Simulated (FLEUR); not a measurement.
# Energy mapping worked by hand: GdTe

Can a spin model with one coupling foretell the energy of a further order of GdTe?

Method: PBE with U = 6 eV on Gd f; all-electron FLAPW, Dirac cores, scalar-relativistic bands, in FLEUR MaX-R8.1.

## Step 1: Set-up

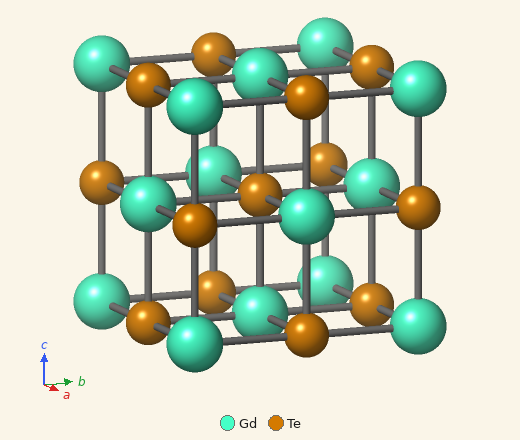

The starting structure, seen slightly off an axis (gadolinium teal, tellurium orange). This picture shows the conventional cell, with its axes. Some periodic images of atoms are drawn too.

The cell comes from a database of computed structures and need not be the stable phase.

## Step 2: The parallel order

All energies count from this run. A Hubbard U acts on the open shell, since semilocal functionals spread its electrons too much.

The file n_mmp_mat seeds the f occupations with whole cubic orbitals by Hund's first rule, so that the U acts from the first pass. inpgen writes inp.xml from crystal.txt; cutoffs, mixing, functional, smearing and local orbitals are then set in the file. The k list default-1 (kpts.xml, not shown) is a Γ-centred 6×6×6 mesh; where the ranks do not divide the number of points, some are split in two of half the weight.

inp.xml reads:

```
<?xml version="1.0" encoding="UTF-8" standalone="no"?>
<fleurInput fleurInputVersion="0.39">
   <comment>
      GdTe
   </comment>
   <calculationSetup>
      <cutoffs Kmax="3.6" Gmax="10.8" GmaxXC="10.8" numbands="0"/>
      <scfLoop itmax="120" minDistance="0.0001" maxIterBroyd="15" imix="Anderson" alpha="0.05" precondParam="0.0" spinf="2.0" sdNocoIR="T"/>
      <coreElectrons ctail="T" frcor="F" kcrel="0" coretail_lmax="0"/>
      <xcFunctional name="pbe" relativisticCorrections="F"/>
      <magnetism jspins="2"/>
      <soc l_soc="F" theta="0.0" phi="0.0" spav="F"/>
      <expertModes spex="0" secvar="F"/>
      <geometryOptimization l_f="F" forcealpha="1.0" forcemix="BFGS" epsdisp="0.00001" epsforce="0.00001"/>
      <ldaU l_linMix="F" mixParam="0.05" spinf="1.0"/>
   </calculationSetup>
   <cell>
      <bzIntegration valenceElectrons="34.0" mode="hist" fermiSmearingEnergy="0.00183747">
         <kPointListSelection listName="default-1"/>
         <xi:include xmlns:xi="http://www.w3.org/2001/XInclude" href="kpts.xml"> </xi:include>
      </bzIntegration>
      <xi:include xmlns:xi="http://www.w3.org/2001/XInclude" href="sym.xml"> </xi:include>
      <bulkLattice scale="1.0">
         <bravaisMatrix>
            <row-1>    0.0000000000000000     5.8825827481224611     5.8825827481224611</row-1>
            <row-2>    5.8825827481224611     0.0000000000000000     5.8825827481224611</row-2>
            <row-3>    5.8825827481224611     5.8825827481224611     0.0000000000000000</row-3>
         </bravaisMatrix>
      </bulkLattice>
   </cell>
   <atomSpecies>
      <species name="Gadolinium7.000" element="Gd" atomicNumber="64">
         <mtSphere radius="2.8" gridPoints="925" logIncrement="0.014"/>
         <atomicCutoffs lmax="10" lnonsphr="8"/>
         <electronConfig flipSpins="F">
            <coreConfig>(1s1/2) (2s1/2) (2p1/2) (2p3/2) (3s1/2) (3p1/2) (3p3/2) (4s1/2) (3d3/2) (3d5/2) (4p1/2) (4p3/2) (4d3/2) (4d5/2)</coreConfig>
            <valenceConfig>(5s1/2) (5p1/2) (5p3/2) (6s1/2) (4f5/2) (4f7/2) (5d3/2) (5d5/2)</valenceConfig>
            <stateOccupation state="(4f5/2)" spinUp="2.5" spinDown="0.5"/>
            <stateOccupation state="(4f7/2)" spinUp="4.0" spinDown="0.0"/>
            <stateOccupation state="(5d3/2)" spinUp="0.4" spinDown="0.0"/>
            <stateOccupation state="(5d5/2)" spinUp="0.6" spinDown="0.0"/>
         </electronConfig>
         <energyParameters s="6" p="6" d="5" f="4"/>
         <ldaU l="3" U="6.0" J="0.0" l_amf="F"/>
         <lo type="SCLO" l="0" n="5" eDeriv="0"/>
         <lo type="SCLO" l="1" n="5" eDeriv="0"/>
      </species>
      <species name="Tellurium (Te)" element="Te" atomicNumber="52">
         <mtSphere radius="2.8" gridPoints="925" logIncrement="0.014"/>
         <atomicCutoffs lmax="10" lnonsphr="8"/>
         <electronConfig flipSpins="F">
            <coreConfig>(1s1/2) (2s1/2) (2p1/2) (2p3/2) (3s1/2) (3p1/2) (3p3/2) (4s1/2) (3d3/2) (3d5/2) (4p1/2) (4p3/2)</coreConfig>
            <valenceConfig>(5s1/2) (4d3/2) (4d5/2) (5p1/2) (5p3/2)</valenceConfig>
            <stateOccupation state="(5p1/2)" spinUp="0.666667" spinDown="0.666667"/>
            <stateOccupation state="(5p3/2)" spinUp="1.333333" spinDown="1.333333"/>
         </electronConfig>
         <energyParameters s="5" p="5" d="5" f="4"/>
         <lo type="SCLO" l="2" n="4" eDeriv="0"/>
      </species>
   </atomSpecies>
   <atomGroups>
      <atomGroup species="Gadolinium7.000">
         <relPos label="                   1">.0000000000 .0000000000 .0000000000</relPos>
         <force calculate="T" relaxXYZ="TTT"/>
      </atomGroup>
      <atomGroup species="Tellurium (Te)">
         <relPos label="                   2">1.000/2.000 1.000/2.000 1.000/2.000</relPos>
         <force calculate="T" relaxXYZ="TTT"/>
      </atomGroup>
   </atomGroups>
   <output dos="F" band="F" slice="F">
      <bandDOS minEnergy="-.5*Htr" maxEnergy="0.5*Htr" sigma="0.015" storeEVData="T"/>
      <plotting iplot="0" polar="F">
         <plot TwoD="T" vec1="  1.0  0.0  0.0" vec2="  0.0  1.0  0.0" vec3="  0.0  0.0  1.0" zero="  0.0  0.0  0.0" file="plot"/>
      </plotting>
      <moessbauerParams electricFieldGradient="F" isomerShift="F" coreHyperfine="F" valenceHyperfine="F"/>
   </output>
</fleurInput>
```

crystal.txt reads:

```
GdTe
&input film=F cartesian=F /
0.00000000000  3.11292873160  3.11292873160
3.11292873160  0.00000000000  3.11292873160
3.11292873160  3.11292873160  0.00000000000
1.8897261246
1.0 1.0 1.0

2
64 0.00000000000  0.00000000000  0.00000000000 : 7.000
52 0.50000000000  0.50000000000  0.50000000000

&kpt div1=6 div2=6 div3=6 gamma=T /
```

Run with:

```sh
> OMP_NUM_THREADS=1 inpgen -f crystal.txt > inpgen.log  # inp.xml is then edited as shown
> OMP_NUM_THREADS=1 mpirun -n 4 fleur_MPI > fleur.log
```

What it wrote:

```text
Welcome to FLEUR        (www.flapw.de)
      MaX-Release 8.1          (www.max-centre.eu)

 ========== k-point set info ==========
 Selected k-point list: default-1
 k-point list type: mesh
 6 x 6 x 6
 Number of k points: 16

 [... set-up left out ...]
 Iteration:     1   Distance:      20.42404620 me/bohr^3
 Iteration:     2   Distance:      19.50034266 me/bohr^3
 Iteration:     3   Distance:       3.13840071 me/bohr^3
 Iteration:     4   Distance:       1.00985218 me/bohr^3
 Iteration:     5   Distance:       0.55358912 me/bohr^3
[...]
[... left out ...]
            <freeEnergy value="-18077.5606922018"/>
            <extrapolationTo0K value="-18077.5605260271"/>
         </totalEnergy>
         [... left out ...]
         <ldaUDensityMatrixConvergence>
            <distance spin="1" distance="0.000000"/>
            <distance spin="2" distance="0.000000"/>
         </ldaUDensityMatrixConvergence>
         <densityConvergence units="me/bohr^3">
            <chargeDensity spin="1" distance="0.0000218290"/>
            <chargeDensity spin="2" distance="0.0000175314"/>
            <overallChargeDensity distance="0.0000264430"/>
            <spinDensity distance="0.0000294700"/>
         </densityConvergence>
      </iteration>
```

The job ended after 16 s (4 MPI ranks of Arm Neoverse V1, shared host; peak memory 0.24 GiB).

Spin moment in the muffin-tin sphere by atom:

```csv
atom,spin moment in the muffin-tin sphere (μB)
Gd1,7.17
Te2,-0.04
```

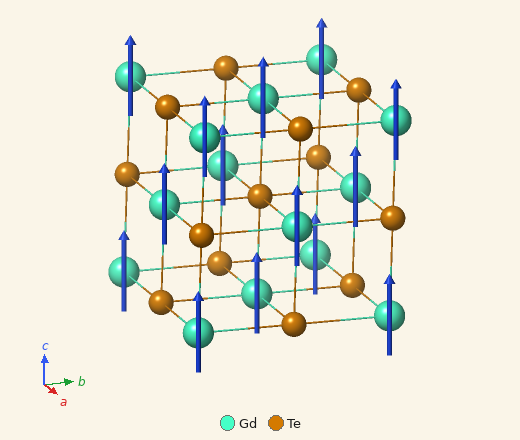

Spin moment in the muffin-tin sphere as arrows, the longest 7.17 μB. Up and down stand for the sign. Arrows give size and sign along the axis of quantisation, drawn up and down the page. Some periodic images of atoms are drawn too.

Read from the output:

* free energy: -491915.4864 eV
* program's band gap on this mesh (in a metal only a level spacing): 0.01967 eV
* magnetization: 7.279 μB
* final state: ferromagnetic

After 18 cycles the largest moment stands at 7.17 μB.

## Step 3: The orders used for the fit

The other orders were run with the same settings, on meshes that hold the same points. Free energies are divided by the number of Gd atoms; q is in fractions of the reciprocal vectors of the first run's cell.

```
            order  atoms   mesh  free energy (eV)     eV per Gd  largest moment (μB)
              F +      2  6×6×6      -491915.4864  -491915.4864                 7.17
AF q=(0,0,1/2) +-      4  6×6×3      -983831.0296  -491915.5148                 7.24
```

## Step 4: Counting neighbours

With E = −Σ J e_i·e_j over ordered pairs of unit vectors, turning a neighbour from parallel to opposed costs 2J a Gd atom. So an order lies 2 Σ n J over the parallel one, n being the opposed neighbours in each shell.

| shell | distance (Å) | neighbours | opposed in AF q=(0,0,1/2) +- | opposed in AF q=(0,1/2,1/2) +- |
| --- | --- | --- | --- | --- |
| J1 | 4.40 | 12 | 6 | 8 |
| J2 | 6.23 | 6 | 6 | 0 |

Only J1 is kept.

## Step 5: Solving

```
2 × 6 × J1 = -28.4 meV    (AF q=(0,0,1/2) +-)
J1 = -2.37 meV
```

## Step 6: The test

The couplings now give the orders that were left out:

```
2 × 8 × (-2.37) = -37.9 meV    (AF q=(0,1/2,1/2) +-)
```

The runs themselves:

| order | atoms | mesh | free energy (eV) | eV per Gd | largest moment (μB) | over the parallel order (meV) | foretold (meV) |
| --- | --- | --- | --- | --- | --- | --- | --- |
| AF q=(0,1/2,1/2) +- | 4 | 6×3×6 | -983830.9756 | -491915.4878 | 7.16 | -1.4 | -37.9 |

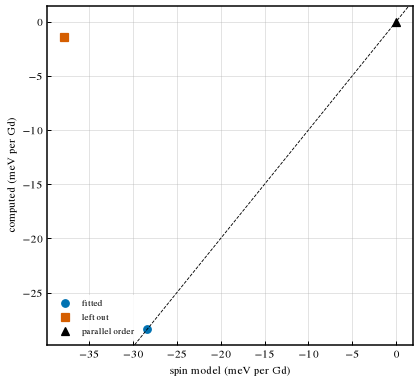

Computed energies of the orders against the model; the dashed line marks agreement.

## Step 7: One more shell

One try is to add the next shell, though changing moments can also cause the miss. Both differences then fix both couplings, and no order is left for a test.

```
2 × 6 × J1 + 2 × 6 × J2 = -28.4 meV    (AF q=(0,0,1/2) +-)
2 × 8 × J1 = -1.4 meV    (AF q=(0,1/2,1/2) +-)
J1 = -0.09 meV
J2 = -2.28 meV
```

## Step 8: Mean-field temperature

```
gain of AF q=(0,0,1/2) +- over disorder = (12 − 2 × 6) × (-0.09) + (6 − 2 × 6) × (-2.28) = 13.7 meV
T = 2 × 13.7 / (3 × 0.08617) = 106 K
```

## Step 9: Results

```json
{"effective coupling of the reversed pairs, counted on J1 (Gd–Gd at 4.40 Å)": "-2.37 meV", "largest miss on the orders left out": "37 meV", "J1 with two shells": "-0.09 meV", "J2 with two shells": "-2.28 meV", "mean-field ordering temperature": "106 K"}
```

The model misses the order left out by 37 meV, 129 % of the largest distance from the parallel order, so it fails: these couplings alone don't describe the crystal. With the next shell added the couplings are J1 = -0.09 and J2 = -2.28 meV, untested. The largest moments of the orders differ by 1.1 % of the greatest. One difference fixes one number: it sums all reversed shells and need not be the coupling of the nearest one, even in sign. Mean field overstates the temperature of the model, and classical spins understate it for small quantum spins, by up to the factor (S+1)/S. The f shell is half filled, so the spin-only picture is fair.

[Logs and program files are shortened in this print: banners, set-up blocks, solver, clock and traceback lines can be left out without a mark of their own.]

[Logs are printed without paths, hosts, clocks, repeated set-up lines and the standing remarks that a program may print on its own settings, such as how far it seeks lower states.]

[Hosts, paths, dates, database ids (printed as entryN), source tags and the programs' standing remarks are cut or masked in the printed files.]

[Where a cell is said to come from a database of computed structures, the database is the Materials Project.]
